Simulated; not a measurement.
# Charge states of Sb_S in ZnS

Sb on an S site (Sb_S) in ZnS (F4̄3m), in a supercell of 54 atoms, by r²SCAN. Formation energies are given with chemical potentials of the pure elements. For S that is the S-rich limit. Other conditions shift all charge states alike, by an amount that depends on the compounds of Sb too. The solid line is the lowest formation energy, dotted lines continue each charge state, and the slope is the charge.

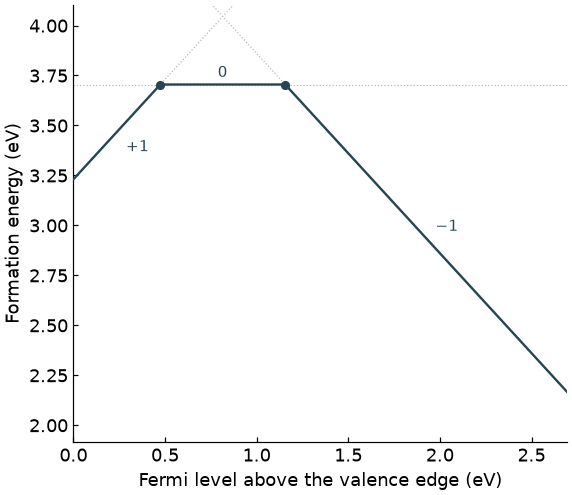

## Questions

1. Where is the level ε(+1/0)?

## Answers

1. 0.47 eV above the valence edge, which is 2.22 eV below the conduction edge.

Charge states from +1 to −1 were run. Charged states carry corrections for the periodic images and the potential's zero, of up to 0.35 eV. The gap is 2.70 eV in r²SCAN, as a rule still less than the measured one. Sb is taken from the pure element. If one of its compounds is more stable under these conditions, the defect costs more, by the same amount in every charge state.

Unless a measurement is named, the values are calculated.

Wall times in the study that this comes from, which may hold more runs than are used here, all on 4 threads of Arm Neoverse V2, shared host:

| run | level | formula | atoms | charge | k-mesh | cutoff | runs | wall time |
| --- | --- | --- | --- | --- | --- | --- | --- | --- |
| relaxation of atoms | r2SCAN | Zn27SbS26 | 54 | -1 | 1×1×1 | 500 eV | 1 | 2 min |
| relaxation of atoms | r2SCAN, spin-polarised | Zn27SbS26 | 54 | 0 | 1×1×1 | 500 eV | 1 | 13 min |
| relaxation of atoms | r2SCAN | Zn27SbS26 | 54 | +1 | 1×1×1 | 500 eV | 1 | 14 min |
| relaxation of atoms | r2SCAN, spin-polarised | Zn27SbS26 | 54 | +1 | 1×1×1 | 500 eV | 1 | 6.9 min |
| relaxation of atoms and bands | r2SCAN | ZnS | 2 | 0 | 3×3×3 | 500 eV | 1 | 2.3 s |
| SCF, from a saved state | r2SCAN | Zn27SbS26 | 54 | -1 | 2×2×2 | 500 eV | 1 | 2.9 min |
| SCF, from a saved state | r2SCAN, spin-polarised | Zn27SbS26 | 54 | 0 | 2×2×2 | 500 eV | 3 | 6 to 8.2 min each |
| SCF and fields at the nuclei, from a saved state | r2SCAN, spin-polarised | Zn27SbS26 | 54 | 0 | 2×2×2 | 500 eV | 1 | 7.5 min |
| SCF, from a saved state | r2SCAN | Zn27SbS26 | 54 | +1 | 2×2×2 | 500 eV | 1 | 3.1 min |
| SCF and fields at the nuclei, from a saved state | r2SCAN, spin-polarised | Zn27SbS26 | 54 | +1 | 2×2×2 | 500 eV | 1 | 8.1 min |
| SCF and bands | r2SCAN | ZnS | 2 | 0 | 6×6×6 | 500 eV | 1 | 2.2 s |
| place-levels (post-processing) | r2SCAN | Zn27SbS26 | 54 | 0 | – | – | 1 | 0.37 s |

Each time is that of one step. Some steps read the files of earlier runs, which need not all be listed here.
